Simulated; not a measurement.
# Charge states of Br_i in SrBr₂

A Br interstitial, placed in a void with 6 neighbours (Br_i) in SrBr₂ (Pnma), in a supercell of 72 atoms, by PBEsol. Zero on the horizontal axis is the valence edge.

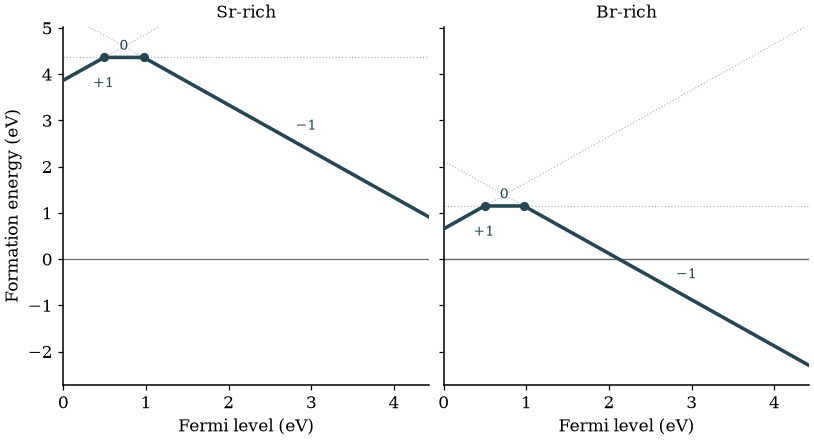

From the valence edge to the conduction edge the lowest charge state goes +1 → 0 → −1. The transition levels are ε(+1/0) = 0.49 eV and ε(0/−1) = 0.97 eV, counted from the valence edge. Going from Sr-rich to Br-rich conditions lowers all formation energies by 3.21 eV and leaves the transition levels where they are. Dotted lines continue the other charge states. Under Br-rich conditions the energy falls below zero for some positions of the Fermi level, where the crystal would take up the defect by itself. Each limit is set by that element alone; where another compound of these elements is stable, the true range is narrower. Charge states from +1 to −1 were run. Only this site was run; in some charge states another one may be lower. Charged states carry corrections for the periodic images and the potential's zero, of up to 0.33 eV. PBEsol gives a gap of 4.42 eV, probably less than the measured one, and it can misplace deep levels by an eV or more. Whether SrBr₂ takes this structure at room conditions isn't tested here.

Values given without a source come from calculations.

Wall times in the study that this comes from, which may hold more runs than are used here, all on 8 threads of Arm Neoverse N1, shared host:

| run | level | formula | atoms | charge | k-mesh | cutoff | runs | wall time |
| --- | --- | --- | --- | --- | --- | --- | --- | --- |
| relaxation of atoms | PBEsol | Sr24Br49 | 73 | -1 | 1×1×1 | 420 eV | 1 | 4.1 min |
| relaxation of atoms | PBEsol, spin-polarised | Sr24Br49 | 73 | 0 | 1×1×1 | 420 eV | 1 | 14 min |
| relaxation of atoms | PBEsol | Sr24Br49 | 73 | +1 | 1×1×1 | 420 eV | 1 | 14 min |
| relaxation of atoms | PBEsol, spin-polarised | Sr24Br49 | 73 | +1 | 1×1×1 | 420 eV | 1 | 22 min |
| relaxation of atoms and bands | PBEsol | SrBr2 | 12 | 0 | 1×3×2 | 420 eV | 1 | 1.7 min |
| SCF, from a saved state | PBEsol | Sr24Br49 | 73 | -1 | 2×2×2 | 420 eV | 1 | 7.3 min |
| SCF, from a saved state | PBEsol, spin-polarised | Sr24Br49 | 73 | 0 | 2×2×2 | 420 eV | 3 | 12 to 16 min each |
| SCF and fields at the nuclei, from a saved state | PBEsol, spin-polarised | Sr24Br49 | 73 | 0 | 2×2×2 | 420 eV | 1 | 13 min |
| SCF, from a saved state | PBEsol | Sr24Br49 | 73 | +1 | 2×2×2 | 420 eV | 1 | 6.5 min |
| SCF and fields at the nuclei, from a saved state | PBEsol, spin-polarised | Sr24Br49 | 73 | +1 | 2×2×2 | 420 eV | 1 | 10 min |
| SCF and bands | PBEsol | SrBr2 | 12 | 0 | 2×6×4 | 420 eV | 1 | 46 s |
| place-levels (post-processing) | PBEsol | Sr24Br49 | 73 | 0 | – | – | 1 | 0.84 s |

Each time is that of one step. Some steps read the files of earlier runs, which need not all be listed here.
